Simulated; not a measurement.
# MoS₂: single-point calculation

- system: MoS₂ (P-3m1, 9 atoms in the cell)
- method: DFT PBE+D3(BJ), scalar-relativistic, plane waves, PAW, no spin polarisation

The structure derives from an entry of the Crystallography Open Database. Figures and captions count atoms from 1; the log counts them from 0 in places.

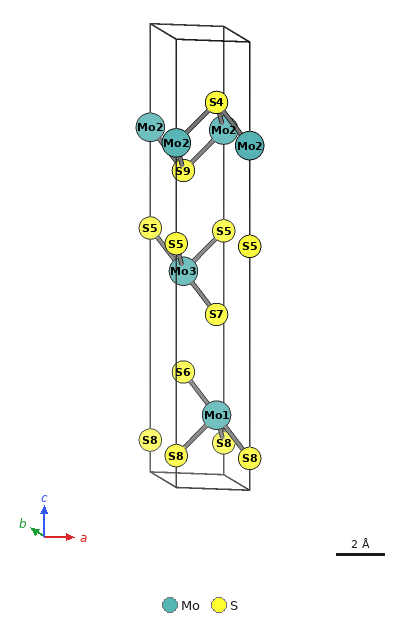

Figure 1. The input geometry (ball-and-stick view of the cell of the calculation, set on other vectors, seen slightly off an axis; atoms are numbered from 1 in the order of the input). Near neighbours in the crystal (not all of them lie inside the picture): Mo has 6 S at 2.42 Å; S has 3 Mo at 2.42 Å.

### Input file
```yaml
crystal:
  lattice:
    - [-3.1342106946, 0.0, 0.0]
    - [-1.5671053473, -2.7143060823, 0.0]
    - [0.0, 0.0, 19.3635570258]
  atoms:
    - { symbol: Mo, position: [0.6666666667, 0.6666666667, 0.1537711912] }
    - { symbol: Mo, position: [1.0, 0.0, 0.7687944538] }
    - { symbol: Mo, position: [0.3333333333, 0.3333333333, 0.4612828225] }
    - { symbol: S, position: [0.6666666667, 0.6666666667, 0.8515540953] }
    - { symbol: S, position: [0.0, 1.0, 0.544042464] }
    - { symbol: S, position: [0.3333333333, 0.3333333333, 0.2365308327] }
    - { symbol: S, position: [0.6666666667, 0.6666666667, 0.3785231811] }
    - { symbol: S, position: [1.0, 0.0, 0.0710115498] }
    - { symbol: S, position: [0.3333333333, 0.3333333333, 0.6860348123] }
basis:
  ecutwfc: 420
kpoints:
  mp_grid: { grid: [14, 14, 3] }
hamiltonian:
  xc: pbe
  dispersion: d3bj
scf:
  occupations: { method: gaussian, width: 0.15 }
output:
  forces: true
  stress: true
  eigenvalues: true
  write_density: true
  write_potential: true
  elf: true
  volumetric_format: npy
```

Run on 4 threads of Intel Xeon @ 2.70GHz, 189 GiB of memory available, shared host.

Launch command:
```bash
dft run input.yaml --threads 4 --pin off --max-ram 8192MiB --backend cpu --events-out ev --progress --plain --runs-dir out
```

### What the program printed
```
Engine: dft, x86_64-unknown-linux-gnu
Pseudopotentials: kind: paw
Pseudopotential: Mo, paw, valence charge 14, recommended cutoff 420 eV (normal), Mo.paw
Pseudopotential: S, paw, valence charge 6, recommended cutoff 420 eV (normal), S.paw
Functional definition: PBE
  parameter kappa = 0.804
  parameter beta = 0.06672455060314922
  exchange = pbe_x(kappa = kappa, mu = beta*pi^2/3)
  correlation = pbe_c(beta = beta)
Crystal: 9 atoms, lattice volume = 164.730 Å³
Basis set: ecut = 420 eV, 3185 PW (Γ), exchange–correlation on 48×48×270 points (8 copies of the dense FFT grid, shifted against one another)
Bands: 48, of which v1, the nominal top of the filled ones, is band 39 counted from 1 (38 counted from 0)
Symmetry: 12 space group operations
Space group: P-3m1 (ITA 164), of the structure as read, at distance tolerance 5.5e-5 Å
k-points: 64 of 588
Non-local potential: Mo, projectors of the file, l = 0: 3, l = 1: 2, l = 2: 2, l = 3: 1
Non-local potential: S, projectors of the file, l = 0: 2, l = 1: 2, l = 2: 2
PAW form: soft (Blöchl's): semilocal exchange-correlation on the pseudo side does not see the compensation charge
PAW one-centre angular grid: Mo, 590 points (default); XC on 64 Gauss nodes
PAW one-centre angular grid: S, 110 points (default); XC on 64 Gauss nodes
Initial density: superposition of atomic densities (neutral atoms: chi_scale 0, normalization atom), corrected by the library's trained network
Initial wavefunctions: pseudopotential atomic-orbital guess
Functional: x = pbe(κ = 0.804, μ = 0.2195149727645171), c = pbe(β = 0.06672455060314922)
SCF iter   1: F=—  HF=-20289.628461 eV  |F-HF|=—  |Δ(HF+E_count)|=         —  Δρ=5.02e-3  dr2=1.33e-1  ethr=1.77e-3  ⟨swp⟩=6.7  Hψ=12500  notcnv=0
preconditioner: auto → LDOS  [metal: Δε(μ)=0.016 eV  Ē_g=7.470 eV  σ=0.150 eV  W_gap=0.06  n_scr=44 (ndim 8)  ℏωp=21.3 eV  f_vac=0.073  D(μ)=2.64/eV (n_scr^D=10)  β→1.0]
SCF iter   2: F=—  HF=-20289.629915 eV  |F-HF|=—  |Δ(HF+E_count)|=   1.45e-3  Δρ=3.40e-3  dr2=7.88e-2  ethr=1.71e-4  ⟨swp⟩=2.2  Hψ=4915  notcnv=0
SCF iter   3: F=—  HF=-20289.620510 eV  |F-HF|=—  |Δ(HF+E_count)|=   9.40e-3  Δρ=6.86e-4  dr2=2.30e-3  ethr=1.01e-4  ⟨swp⟩=2.0  Hψ=4129  notcnv=0
SCF iter   4: F=—  HF=-20289.620311 eV  |F-HF|=—  |Δ(HF+E_count)|=   2.00e-4  Δρ=1.34e-4  dr2=1.81e-5  ethr=2.95e-6  ⟨swp⟩=2.0  Hψ=4305  notcnv=0
SCF iter   5: F=—  HF=-20289.620269 eV  |F-HF|=—  |Δ(HF+E_count)|=   4.11e-5  Δρ=4.57e-5  dr2=4.00e-6  ethr=2.32e-8  ⟨swp⟩=2.3  Hψ=5476  notcnv=0
SCF iter   6: F=—  HF=-20289.620270 eV  |F-HF|=—  |Δ(HF+E_count)|=   3.48e-7  Δρ=9.13e-6  dr2=1.43e-7  ethr=5.13e-9  ⟨swp⟩=2.2  Hψ=4799  notcnv=0
SCF iter   7: F=-20289.620270 eV  HF=-20289.620270 eV  |F-HF|=5.38e-9  |Δ(HF+E_count)|=   7.47e-8  Δρ=2.33e-6  dr2=6.27e-9  ethr=1.28e-10  ⟨swp⟩=14.1  Hψ=23587  notcnv=0
SCF 1 converged in 7 iterations: F = -20289.620270 eV  dr2 = 6.27e-9
  greatest PAW one-centre occupation: 0.998 electrons in one spin orbital (limit 2), on the Mo atom at site 2 (counted from 0), in its partial waves of l = 0
```

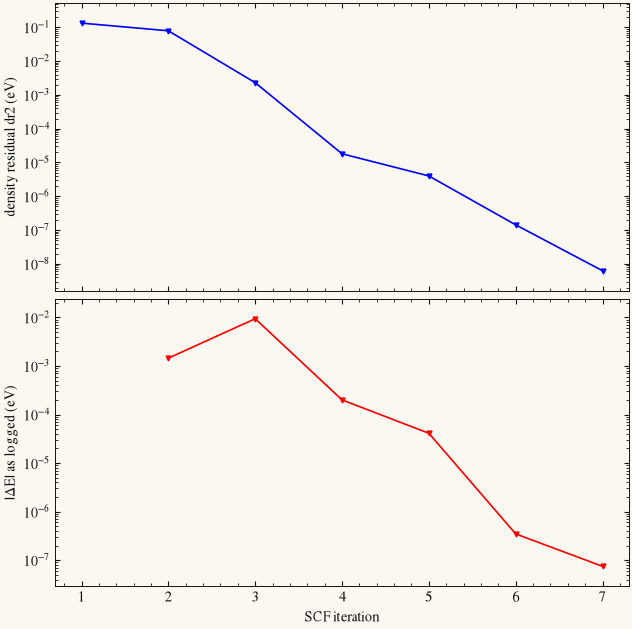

Figure 2. Convergence of the self-consistent field: density residual dr2 and size of the energy change against the SCF iteration. The residual falls at every step.

```
SCF converged after 7 iterations
Free energy (F): -20289.620270 eV
Harris-Foulkes:  -20289.620270 eV  (|F-HF|=5.38e-9)
Internal energy: -20289.592433 eV  (E = F + TS)
E sigma→0 (E₀):  -20289.606351 eV
Entropy (-TS):   -0.027837 eV (-3.093 meV/atom)
Fermi energy:    10.675669 eV
--- Per-component energies (eV) ---
  E_band       = -497.862807
  E_kinetic    = 1969.129901
  E_local      = -7444.539880  (includes V_loc(G=0)·N_el)
  E_nonlocal   = 598.745186
  E_hartree    = 3027.029650
  E_xc         = -1135.299003
  E_vxc        = -1214.824380  (∫ρ·V_xc dr)
  E_paw        = -13204.873858  (= ΣΔE_a)
  E_vpaw       = -460.430506  (= ΣTr[D̂ρ^β])
  E_aug_tail   = 0.000124  (compensation charges beyond the density's cutoff)
  E_ewald      = -4095.986548
  E_disp       = -3.798005  (pairwise vdW)
  E_smearing   = -0.027837  (= −TS)
  E_closure    = 0.000000  (closes the sum)
  Σ components = -20289.620270   (vs F -20289.620270, Δ=0.00e0)
--- Forces (eV/Å), atoms counted from 1 ---
  atom   1  Mo     0.00000000    -0.00000000    -0.00403348
  atom   2  Mo     0.00000000     0.00000000     0.00403348
  atom   3  Mo    -0.00000000     0.00000000     0.00000000
  atom   4  S      0.00000000     0.00000000     0.12831468
  atom   5  S     -0.00000000     0.00000000     0.00840985
  atom   6  S      0.00000000     0.00000000     0.03136512
  atom   7  S     -0.00000000    -0.00000000    -0.00840985
  atom   8  S     -0.00000000    -0.00000000    -0.12831468
  atom   9  S     -0.00000000    -0.00000000    -0.03136512
  max |Σ_I F_I| component: 6.94e-18 eV/Å
--- Stress (GPa, compression-positive) ---
        0.062631      -0.000000      -0.000000
        0.000000       0.062631      -0.000000
       -0.000000      -0.000000      -0.264648
  P = ⅓ Tr σ = -0.0465 GPa (-0.465 kbar)
--- Band table (eV; the first three rows and the last of 64) ---
  k-point 0: bands = ["-51.0489", "-51.0489", "-51.0015", "-25.1385", "-25.1384", "-25.0985", "-24.9849", "-24.9849", "-24.9849", "-24.9849", "-24.9351", "-24.9351", "-4.5057", "-4.3468", "-4.1519", "-3.4095", "-3.1578", "-2.9113", "3.6183", "4.1267", "4.6166", "6.8136", "6.9615", "6.9615", "6.9658", "6.9658", "7.0047", "7.0047", "7.4684", "8.6903", "9.2217", "9.8493", "9.8493", "9.8502", "9.8502", "9.8920", "9.8920", "10.0867", "10.4348", "10.5689", "10.5689", "10.6348", "10.6348", "10.7143", "10.7143", "13.8797", "13.8797", "13.9518"]
  k-point 1: bands = ["-51.0489", "-51.0489", "-51.0015", "-25.1384", "-25.1384", "-25.0985", "-24.9849", "-24.9849", "-24.9849", "-24.9849", "-24.9351", "-24.9351", "-4.5035", "-4.3535", "-4.1454", "-3.4196", "-3.1442", "-2.9169", "3.6372", "4.0702", "4.6685", "6.7181", "6.9618", "6.9618", "6.9656", "6.9656", "7.0047", "7.0047", "7.6426", "8.4853", "9.3831", "9.8495", "9.8495", "9.8500", "9.8500", "9.8921", "9.8921", "10.0189", "10.4532", "10.5678", "10.5678", "10.6369", "10.6369", "10.7133", "10.7133", "13.8813", "13.8813", "13.9488"]
  k-point 2: bands = ["-51.0467", "-51.0467", "-50.9993", "-25.1342", "-25.1342", "-25.0942", "-25.0066", "-25.0066", "-24.9898", "-24.9898", "-24.9568", "-24.9400", "-4.4219", "-4.2641", "-4.0687", "-3.3717", "-3.1257", "-2.8864", "3.7242", "4.2234", "4.7165", "6.2890", "6.5614", "6.7258", "7.0085", "7.0143", "7.0541", "7.4615", "7.8056", "8.8031", "9.1721", "9.3372", "9.3647", "9.4909", "9.5269", "9.5447", "9.5938", "9.9858", "10.1564", "10.7811", "10.8628", "10.8741", "10.9204", "10.9994", "11.0241", "13.6237", "13.6784", "13.7760"]
  k-point 63: bands = ["-50.9980", "-50.9980", "-50.9506", "-25.3119", "-25.3119", "-25.2623", "-25.2468", "-25.2468", "-25.1972", "-25.0414", "-25.0414", "-25.0013", "-2.1694", "-2.1543", "-2.1231", "-2.0029", "-1.9886", "-1.9709", "4.5956", "4.6391", "4.7217", "4.8902", "5.0133", "5.1285", "5.3697", "5.4458", "5.4871", "6.0868", "6.3066", "6.5081", "6.6641", "6.8379", "6.9099", "7.1639", "7.2418", "7.5242", "10.6442", "10.7775", "10.9580", "11.2391", "11.3862", "11.4833", "11.8340", "11.8415", "11.9198", "13.4245", "13.5482", "13.7814"]
```

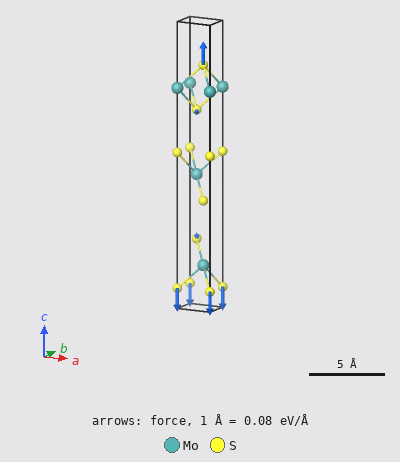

Figure 3. Forces on the atoms as blue arrows (ball-and-stick view of the cell of the calculation, set on other vectors, seen slightly off an axis); the smallest are left out. The largest act on S4, S8 (0.13 eV/Å). Atoms are counted from 1 in the order of the input and aren't labelled in the picture. The geometry is not a stationary point of this energy.

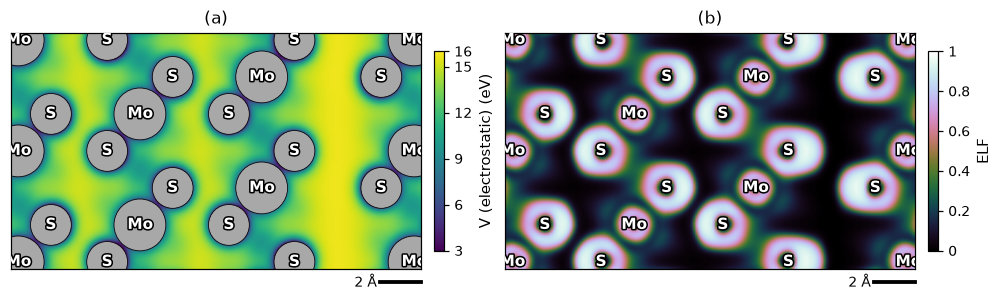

Figure 4. (a) electrostatic potential (local pseudopotential plus Hartree) felt by an electron; (b) electron localisation function on the (110) plane of the conventional cell. Grey discs, where drawn, cover atomic cores. The section cuts through Mo and S sites. Mo–S (2.42 Å): the ELF is about 0.40 at the midpoint. The strong features right at Mo lie inside the PAW spheres (semicore, d or f shells) and say nothing about bonding. Outside the cores the potential energy rises away from the atoms and is highest about 2.2 Å from the nearest atoms; outside the discs it spans about 13 eV, and its zero is arbitrary. In a PAW calculation such maps are meaningful between the atoms, not at the nuclei.

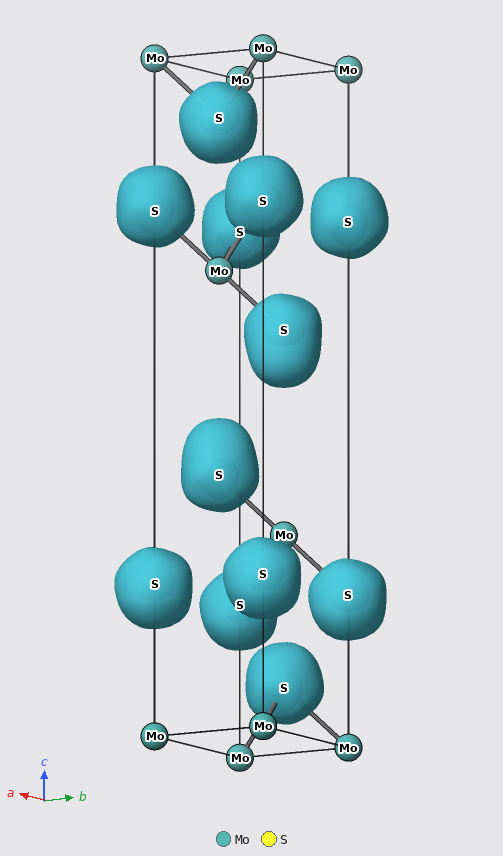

Figure 5. Isosurface of the ELF at 0.7 (cyan), seen at an oblique angle. Only the valence region is drawn (cores and ρ < 0.01 e/Å³ removed). Sticks mark near contacts. The outline is the cell set on symmetry axes. Along the contacts the grid gives the following. Mo–S (2.42 Å): the ELF is about 0.40 at the midpoint.

### Results in brief

- outcome: converged
- space group (tolerance 0.01 Å): P-3m1 (164)
- electrons treated: 78
- free energy: −20289.6203 eV
- Fermi energy: 10.676 eV
- gap on the k-point mesh: none (metallic)
- pressure: −0.05 GPa
- largest force (length of the vector): 0.128 eV/Å
- wall time: 12 s (CPU time 42 s)
- peak memory: 0.78 GiB
